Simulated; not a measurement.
**Se_Cd (+2) in a 54-atom cell of CdSe (F-43m)**

Wanted: the geometry of Se_Cd at charge +2 in CdSe (F-43m), and the states that it brings. We take a cell of 54 host atoms with 1 Cd taken out and 1 Se put in.

Program: an electronic-structure code. Level of theory: plane-wave PAW DFT, r2SCAN and PBEsol; relaxation and single points of a defect supercell at fixed charge in a uniform background. Results are calculated unless marked as measured.

### 1. The structure

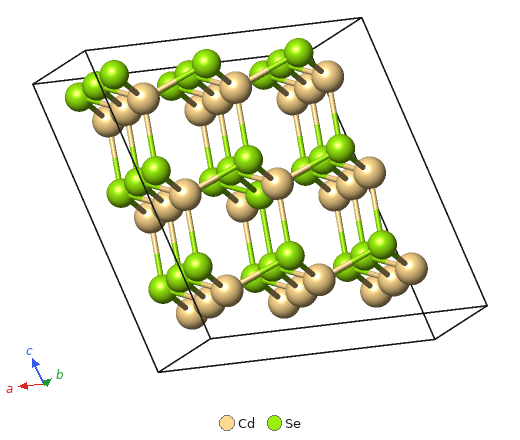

Start, viewed from a free direction; cadmium orange, selenium green.

The cell holds 54 atoms: 26 Cd and 28 Se. Cell: a = 13.013 Å, b = 13.013 Å, c = 13.013 Å, α = 60.0°, β = 60.0°, γ = 60.0°. It derives from CdSe (space group F-43m). Nearest the centre at fractional (0.333, 0.667, 0.667): Se35 at 0.00 Å, Se30 at 2.66 Å, Se36 at 2.66 Å, Se18 at 2.66 Å, Se34 at 2.66 Å, Cd25 at 4.34 Å, Cd53 at 4.34 Å, Cd21 at 4.34 Å. The cell carries charge +2.

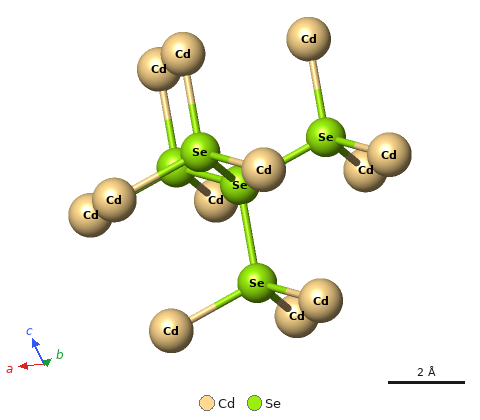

The atoms within 5 Å of the centre.

Structure file:

```xyz
54
Lattice="0.0000 9.2014 9.2014 9.2014 0.0000 9.2014 9.2014 9.2014 0.0000" Properties=species:S:1:pos:R:3 pbc="T T T"
Cd    0.0000    0.0000    0.0000
Se    1.5336    1.5336    1.5336
Cd    3.0671    3.0671    0.0000
Se    4.6007    4.6007    1.5336
Cd    6.1343    6.1343    0.0000
Se    7.6678    7.6678    1.5336
Cd    3.0671    0.0000    3.0671
Se    4.6007    1.5336    4.6007
Cd    6.1343    3.0671    3.0671
Se    7.6678    4.6007    4.6007
Cd    9.2014    6.1343    3.0671
Se   10.7350    7.6678    4.6007
Cd    6.1343    0.0000    6.1343
Se    7.6678    1.5336    7.6678
Cd    9.2014    3.0671    6.1343
Se   10.7350    4.6007    7.6678
Cd   12.2685    6.1343    6.1343
Se   13.8021    7.6678    7.6678
Cd    0.0000    3.0671    3.0671
Se    1.5336    4.6007    4.6007
Cd    3.0671    6.1343    3.0671
Se    4.6007    7.6678    4.6007
Cd    6.1343    9.2014    3.0671
Se    7.6678   10.7350    4.6007
Cd    3.0671    3.0671    6.1343
Se    4.6007    4.6007    7.6678
Cd    6.1343    6.1343    6.1343
Se    7.6678    7.6678    7.6678
Cd    9.2014    9.2014    6.1343
Se   10.7350   10.7350    7.6678
Cd    6.1343    3.0671    9.2014
Se    7.6678    4.6007   10.7350
Cd    9.2014    6.1343    9.2014
Se   10.7350    7.6678   10.7350
Se   12.2685    9.2014    9.2014
Se   13.8021   10.7350   10.7350
Cd    0.0000    6.1343    6.1343
Se    1.5336    7.6678    7.6678
Cd    3.0671    9.2014    6.1343
Se    4.6007   10.7350    7.6678
Cd    6.1343   12.2685    6.1343
Se    7.6678   13.8021    7.6678
Cd    3.0671    6.1343    9.2014
Se    4.6007    7.6678   10.7350
Cd    6.1343    9.2014    9.2014
Se    7.6678   10.7350   10.7350
Cd    9.2014   12.2685    9.2014
Se   10.7350   13.8021   10.7350
Cd    6.1343    6.1343   12.2685
Se    7.6678    7.6678   13.8021
Cd    9.2014    9.2014   12.2685
Se   10.7350   10.7350   13.8021
Cd   12.2685   12.2685   12.2685
Se   13.8021   13.8021   13.8021
```

The host's dielectric constants go in as inputs: 8.43 for the electrons alone, 12.20 with the ions, computed on the host (DFPT, PBEsol, on the r2SCAN cell), and a cell off the functional's own equilibrium shifts the ionic part.

The cell's shortest repeat is 13.0 Å.

### 2. Relaxation, r2SCAN

Each atom starts 0.05 Å or so off its site in a random direction: a symmetric start keeps its symmetry, and would miss off-centre moves and Jahn–Teller distortions. Forces are taken at one point at (¼, ¼, ¼). The cell holds 2 electrons fewer than the neutral one, with a uniform background that keeps it neutral on the whole.

qp2.relax/input.yaml

```yaml
crystal:
  lattice:
    - [0.0, 3.06713685, 3.06713685]
    - [3.06713685, 0.0, 3.06713685]
    - [3.06713685, 3.06713685, 0.0]
  atoms:
    - { symbol: Cd, position: [0.0, 0.0, 0.0] }
    - { symbol: Se, position: [0.25, 0.25, 0.25] }
  supercell: [3, 3, 3]
  defects: [{ substitution: { at: 34, symbol: Se } }]
total_charge: 2
basis:
  ecutwfc: 500
  xc_grid: 2
hamiltonian:
  xc: r2scan
  pseudopotentials: { kind: paw, paw: { folder: soft_1 } }
kpoints:
  mp_grid: { grid: [1, 1, 1], shift: [0.25, 0.25, 0.25] }
scf:
  occupations: { method: fixed }
  max_iter: 60
output:
  forces: true
  charged_corrections: { epsilon: 8.43, static_epsilon: 12.2 }
relax:
  f_tol: 0.02
  max_steps: 80
  random_displacement: { amplitude: 0.05, seed: 2547 }
checkpoint:
  write: "../qp2.relax.run"
  compress: false
  write_wavefunctions: true
  write_every: 100000
```

Command:

```
dft run input.yaml --threads 32 --pin off --max-ram 56524MiB --backend cuda --events-out ev --progress --plain --runs-dir out --max-vram 78GiB
```

Log:

```text
Engine: dft, aarch64-unknown-linux-gnu
[...]
Pseudopotential: Cd, paw, valence charge 20, recommended cutoff 500 eV (meta_gga), soft_1/Cd.paw
Pseudopotential: Se, paw, valence charge 16, recommended cutoff 500 eV (meta_gga), soft_1/Se.paw
Functional definition: r2SCAN
[...]
Crystal: 54 atoms, lattice volume = 1558.092 Å³
Basis set: ecut = 500 eV, 39597 PW (Γ), exchange–correlation on 192×192×192 points (8 copies of the dense FFT grid, shifted against one another)
Bands: 580, of which v1, the nominal top of the filled ones, is band 483 counted from 1 (482 counted from 0)
[...]
k-points: 1
[...]
Functional: x = r2scan, c = r2scan; τ floored in thin density (d = 2e-4 eV/Å³)
[...]
SCF 1 converged in 9 iterations: F = -368411.589741 eV  dr2 = 9.31e-6
[...]
relax step   1: F+E_penalty+E_count = -368411.58974107 eV  Δ(F+E_penalty+E_count) = +0.000e0 eV  max|allowed force component| = 7.295e-1 eV/Å  Δτ_max = 0.0000 Å  (9 SCF iters, dr2 threshold 1.00e-5 eV [...]
[...]
SCF iter   2: F=—  HF=-368412.169535 eV  |F-HF|=—  |Δ(HF+E_count)|=    9.03e0  Δρ=5.54e-3  dr2=2.47e-1  dr2_τ=3.78e-2  ethr=3.18e-4  ⟨swp⟩=3.0  Hψ=976  notcnv=0  defer=95
[...]
SCF iter   8: F=-368412.240011 eV  HF=-368412.240012 eV  |F-HF|=1.27e-6  |Δ(HF+E_count)|=   7.70e-6  Δρ=1.31e-5  dr2=4.28e-6  dr2_τ=1.49e-7  ethr=3.44e-9  ⟨swp⟩=4.0  Hψ=1551  notcnv=0
SCF 2 converged in 8 iterations: F = -368412.240011 eV  dr2 = 4.28e-6
[...]
relax step   7: F+E_penalty+E_count = -368412.53208301 eV  Δ(F+E_penalty+E_count) = -5.156e-4 eV  max|allowed force component| = 8.872e-3 eV/Å  Δτ_max = 0.0082 Å  (7 SCF iters, accepted)
[...]
SCF converged after 2 iterations
[...]
--- Relaxed structure (7 steps of the walk, 7 accepted, 0 SCFs on fresh bases) ---
[...]
```

Elapsed: 9.4 s, on 1 × NVIDIA GB200 with 32 threads of Arm Neoverse V2, shared host; peak memory 2.8 GiB.

Step by step:

| step | energy less that of the first step (eV) | largest force component (eV/Å) |
| --- | --- | --- |
| 1 | 0.0000 | 0.7295 |
| 2 | -0.6503 | 0.6928 |
| 3 | -0.8777 | 0.3066 |
| 4 | -0.9342 | 0.0977 |
| 5 | -0.9350 | 0.1083 |
| 6 | -0.9418 | 0.0206 |
| 7 | -0.9423 | 0.0089 |

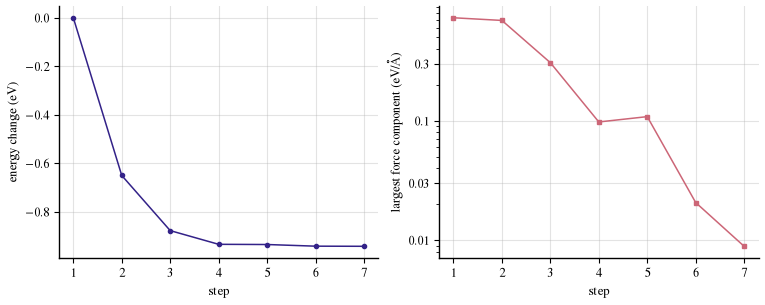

Energy and largest force along the relaxation.

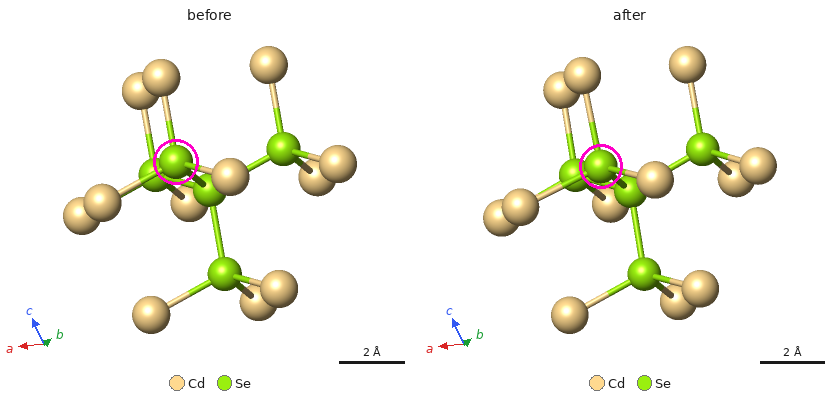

Before and after: the atoms that start within 5 Å of the centre. Se36, which moves most, is ringed if it is among them.

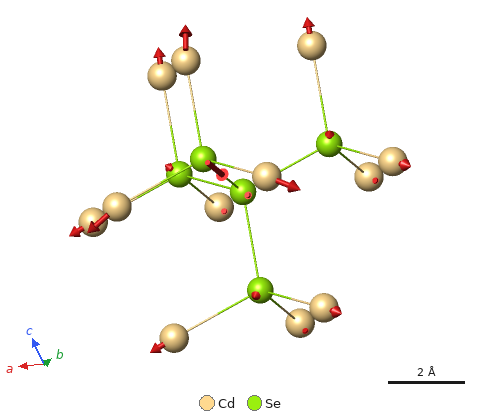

Displacements in the relaxation from the typed sites near the centre, exaggerated, the mean shift taken out; the longest in the cell stands for 0.31 Å.

The atoms that moved most (Å, from the sites as typed, ahead of the random displacement, the mean shift of all atoms taken out):

| atom | dx | dy | dz | length |
| --- | --- | --- | --- | --- |
| Se36 | -0.180 | -0.178 | -0.181 | 0.311 |
| Cd53 | -0.156 | 0.065 | 0.067 | 0.181 |
| Cd23 | 0.065 | -0.155 | 0.067 | 0.181 |
| Cd31 | 0.066 | 0.065 | -0.154 | 0.179 |
| Cd25 | 0.066 | 0.060 | -0.064 | 0.110 |
| Cd13 | 0.062 | 0.062 | -0.065 | 0.109 |
| Cd47 | -0.060 | 0.059 | 0.064 | 0.106 |
| Cd51 | -0.065 | 0.058 | 0.060 | 0.105 |

The largest force component ends at 0.0089 eV/Å, within the tolerance of 0.02 eV/Å. The energy fell by 0.94 eV, counted from the randomly displaced start.

Neighbours of Se35 at the end:

| atom | distance (Å) |
| --- | --- |
| Se36 | 2.388 |
| Se30 | 2.650 |
| Se18 | 2.655 |
| Se34 | 2.670 |
| Cd29 | 4.326 |
| Cd17 | 4.328 |
| Cd33 | 4.332 |
| Cd47 | 4.422 |
| Cd25 | 4.423 |
| Cd5 | 4.425 |
| Cd13 | 4.426 |
| Cd21 | 4.427 |
| Cd51 | 4.429 |
| Cd31 | 4.465 |
| Cd53 | 4.468 |
| Cd23 | 4.469 |

Among the atoms that came to bonding distance: Se36–Se35 2.39 Å (from 2.66).

### 3. Single point on the relaxed structure

The relaxed structure is kept and the sampling changed to a 2×2×2 shifted mesh. This run also reports how far each state near the gap is spread.

The sampling is now a 2×2×2 shifted mesh.

qp2.point/input.yaml

```yaml
crystal:
  checkpoint: "../qp2.relax.run"
  host: checkpoint
total_charge: 2
basis:
  ecutwfc: 500
  xc_grid: 2
hamiltonian:
  xc: r2scan
  pseudopotentials: { kind: paw, paw: { folder: soft_1 } }
kpoints:
  mp_grid: { grid: [2, 2, 2], shift: [0.5, 0.5, 0.5] }
scf:
  occupations: { method: fermi_dirac, width: 0.01 }
  max_iter: 60
output:
  forces: true
  eigenvalues: true
  charged_corrections:
    epsilon: 8.43
    static_epsilon: 12.2
    defect_position: [0.333333, 0.666667, 0.666667]
  eigenstates: { localisation: true }
  populations: true
checkpoint:
  read: "../qp2.relax.run"
  write: "../qp2.point.run"
  compress: false
  write_wavefunctions: false
  write_every: 100000
```

Log:

```text
crystal.checkpoint: the structure is that of <dir>, a `relax` run, at its step 7: its result, under r2scan at a charge of 2 e; 54 atoms read, 0 with a starting moment; crystal.structure_sha256 for thi [...]
[...]
Crystal: 54 atoms, lattice volume = 1558.092 Å³
Basis set: ecut = 500 eV, 39597 PW (Γ), exchange–correlation on 192×192×192 points (8 copies of the dense FFT grid, shifted against one another)
Bands: 580, of which v1, the nominal top of the filled ones, is band 483 counted from 1 (482 counted from 0)
[...]
SCF iter   2: F=—  HF=-368414.375805 eV  |F-HF|=—  |Δ(HF+E_count)|=   1.45e-3  Δρ=7.79e-4  dr2=1.24e-2  dr2_τ=1.79e-4  ethr=5.04e-6  ⟨swp⟩=2.0  Hψ=2981  notcnv=0
[...]
SCF iter   7: F=—  HF=-368414.384254 eV  |F-HF|=—  |Δ(HF+E_count)|=   5.89e-8  Δρ=3.00e-6  dr2=2.09e-7  dr2_τ=6.54e-9  ethr=3.39e-10  ⟨swp⟩=2.0  Hψ=3836  notcnv=0
SCF iter   8: F=-368414.384254 eV  HF=-368414.384254 eV  |F-HF|=1.10e-8  |Δ(HF+E_count)|=   8.56e-8  Δρ=1.18e-6  dr2=3.99e-8  dr2_τ=8.74e-10  ethr=1.04e-11  ⟨swp⟩=4.0  Hψ=7477  notcnv=0
SCF 1 converged in 8 iterations: F = -368414.384254 eV  dr2 = 3.99e-8
[...]
SCF converged after 8 iterations
[...]
--- Löwdin populations: 54 sites ---
[...]
spilling = 0.004701 (of n_electrons = 966.000000)
[...]
```

Wall time 7.3 s (1 × NVIDIA GB200 with 32 threads); peak memory 3.8 GiB; 76 s of CPU time.

Under r2SCAN at a 2×2×2 shifted mesh the largest force component on this structure is 0.18 eV/Å, so it isn't at rest in these settings.

From eigenstates.tsv, first k-point; energies on the run's zero. The participation number counts the atoms that a state is spread over, of 54; bands count from 0.

| spin | band | energy (eV) | occupation | participation | largest share on | share |
| --- | --- | --- | --- | --- | --- | --- |
| both | 477 | 6.044 | 2.00 | 31.5 | Se2 | 0.05 |
| both | 478 | 6.076 | 2.00 | 35.3 | Se34 | 0.07 |
| both | 479 | 6.173 | 2.00 | 34.8 | Se38 | 0.06 |
| both | 480 | 6.174 | 2.00 | 34.7 | Se38 | 0.06 |
| both | 481 | 6.523 | 2.00 | 31.8 | Se40 | 0.06 |
| both | 482 | 6.524 | 2.00 | 31.8 | Se44 | 0.06 |
| both | 483 | 7.621 | 0.00 | 5.4 | Se35 | 0.33 |
| both | 484 | 7.648 | 0.00 | 5.3 | Se35 | 0.33 |
| both | 485 | 8.091 | 0.00 | 6.7 | Se35 | 0.28 |
| both | 486 | 8.324 | 0.00 | 40.5 | Se36 | 0.08 |
| both | 487 | 9.396 | 0.00 | 43.5 | Cd17 | 0.04 |

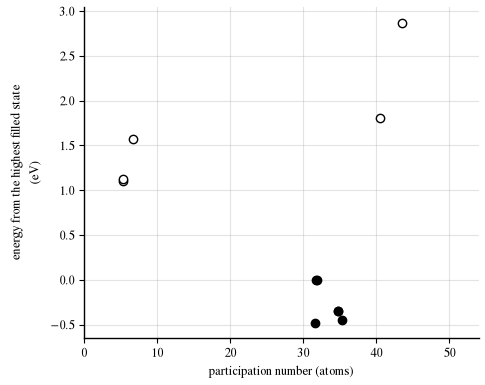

States next to the filling edge at the first k-point: energy against spread. Filled marks are occupied, open marks empty.

Under r2SCAN at the first k-point of a 2×2×2 shifted mesh, the highest filled state is spread over 32 of 54 atoms, and the lowest empty one, 1.10 eV above it, is spread over 5 of 54 atoms.

### 4. Single point on the relaxed structure, PBEsol

PBEsol on the same structure is run to see how far the result rests on the functional, though not on the errors that semilocal functionals share.

qp2.pbesol/input.yaml

```yaml
crystal:
  checkpoint: "../qp2.relax.run"
  host: checkpoint
total_charge: 2
basis:
  ecutwfc: 420
  xc_grid: 2
hamiltonian:
  xc: pbesol
  pseudopotentials: { kind: paw, paw: { folder: soft_1 }, xc_functional: pbe }
kpoints:
  mp_grid: { grid: [2, 2, 2], shift: [0.5, 0.5, 0.5] }
scf:
  occupations: { method: fermi_dirac, width: 0.01 }
  max_iter: 60
output:
  forces: true
  eigenvalues: true
  charged_corrections:
    epsilon: 8.43
    static_epsilon: 12.2
    defect_position: [0.333333, 0.666667, 0.666667]
checkpoint:
  write: "../qp2.pbesol.run"
  compress: false
  write_wavefunctions: false
  write_every: 100000
```

Log:

```text
[...]
Crystal: 54 atoms, lattice volume = 1558.092 Å³
Basis set: ecut = 420 eV, 30467 PW (Γ), exchange–correlation on 180×180×180 points (8 copies of the dense FFT grid, shifted against one another)
Bands: 580, of which v1, the nominal top of the filled ones, is band 483 counted from 1 (482 counted from 0)
[...]
SCF iter   2: F=—  HF=-364727.016747 eV  |F-HF|=—  |Δ(HF+E_count)|=    9.90e0  Δρ=5.96e-2  dr2=5.56e1  ethr=3.10e-3  ⟨swp⟩=3.0  Hψ=4663  notcnv=0  defer=356
[...]
automatic band count: iteration 3 solves 560 bands in place of 580: the levels show a gap, and the empty bands left out lie too high to hold charge; the band table lists the bands solved (type scf.n_e [...]
[...]
SCF iter   7: F=—  HF=-364707.654210 eV  |F-HF|=—  |Δ(HF+E_count)|=   8.94e-3  Δρ=1.79e-4  dr2=1.12e-3  ethr=6.39e-7  ⟨swp⟩=2.0  Hψ=3486  notcnv=0  defer=289
SCF iter   8: F=—  HF=-364707.646998 eV  |F-HF|=—  |Δ(HF+E_count)|=   7.21e-3  Δρ=8.30e-5  dr2=2.01e-4  ethr=1.16e-7  ⟨swp⟩=3.0  Hψ=3484  notcnv=0  defer=289
[...]
SCF 1 converged in 13 iterations: F = -364707.665206 eV  dr2 = 3.44e-8
[...]
SCF converged after 13 iterations
[...]
```

Wall time 3.9 s (1 × NVIDIA GB200 with 32 threads); peak memory 1.5 GiB; 12 s of CPU time.

Under PBEsol at a 2×2×2 shifted mesh the largest force component on this structure is 0.26 eV/Å, so it isn't at rest in these settings. Filled and empty levels lie 0.81 eV apart.

From the caveats of place-levels on the r2SCAN run of this state at a 2×2×2 shifted mesh, each cut to its opening words:

- charge +2: it parts from the run that its charge is read beside by 2 carriers, of which the mean alone is read, by its potential at epsilon 8.43, taken for that of held [...]
- charge +2: its alignment with the host at atomic sites is doubtful: the mean over the far sites moves by -0.1036 eV from their farther parts to their nearer, more than [...]

### 5. What came out

| Item | Value |
| --- | --- |
| charge | +2 |
| total moment | none, the run has no spin polarisation |
| energy gained in the first finished relaxation of this state as set up | 0.94 eV, from the randomly displaced start |
| largest displacement from the ideal sites (r2SCAN) | 0.31 Å |
| neighbours of Se35 (r2SCAN) | Se 2.39, Se 2.65, Se 2.66, Se 2.67, Cd 4.33, Cd 4.33, Cd 4.33 Å |
| move of Se35 off its site | 0.04 Å |
| highest filled state at the first k-point | spread over 32 of 54 atoms |
| lowest empty state at the first k-point | 1.10 eV above it, spread over 5 of 54 atoms |

**Reading.** At charge +2 the cell relaxes by 0.94 eV from its start (a figure that depends in part on that start) in its first finished relaxation; after the last one (r2SCAN) atoms stand up to 0.31 Å from the ideal sites; at the first k-point the highest filled state is spread over 32 of 54 atoms and the lowest empty one lies 1.10 eV above it. place-levels (r2SCAN) holds charge +2 at 0 μB, and puts (+2/+1) at 0.00 eV above the valence top, with a gap of 1.03 eV. The energy fell by 0.942 eV from the randomly displaced start; against the sites as typed, Se36 ends farthest off, by 0.31 Å, once the mean shift is taken out. Under r2SCAN at a 2×2×2 shifted mesh the largest force component on this structure is 0.18 eV/Å, so it isn't at rest in these settings. Against a neutral run at the same places, place-levels reads the difference in charge as narrow (1.59 Å where it is widest against the cell, wide from 1.84 Å); the carrier so read can be that of either run. What this leaves open: r2SCAN makes the gap too small and tends to spread out bound carriers; spin–orbit coupling, which can matter with heavy atoms, is left out; force components of up to 0.18 eV/Å remain in a run at the final settings.

[Logs are printed without paths, hosts, clocks, repeated set-up lines and the standing remarks that a program may print on its own settings, such as how far it seeks lower states.]

[Hosts, paths, dates, database ids (printed as entryN), source tags and the programs' standing remarks are cut or masked in the printed files.]

[A defect's name tells the site on which it was built; relaxed atoms can leave that site.]

[For some hosts the program warned that the k-mesh of the response run may be too coarse for force constants and the static dielectric constant; such warnings are not shown here.]
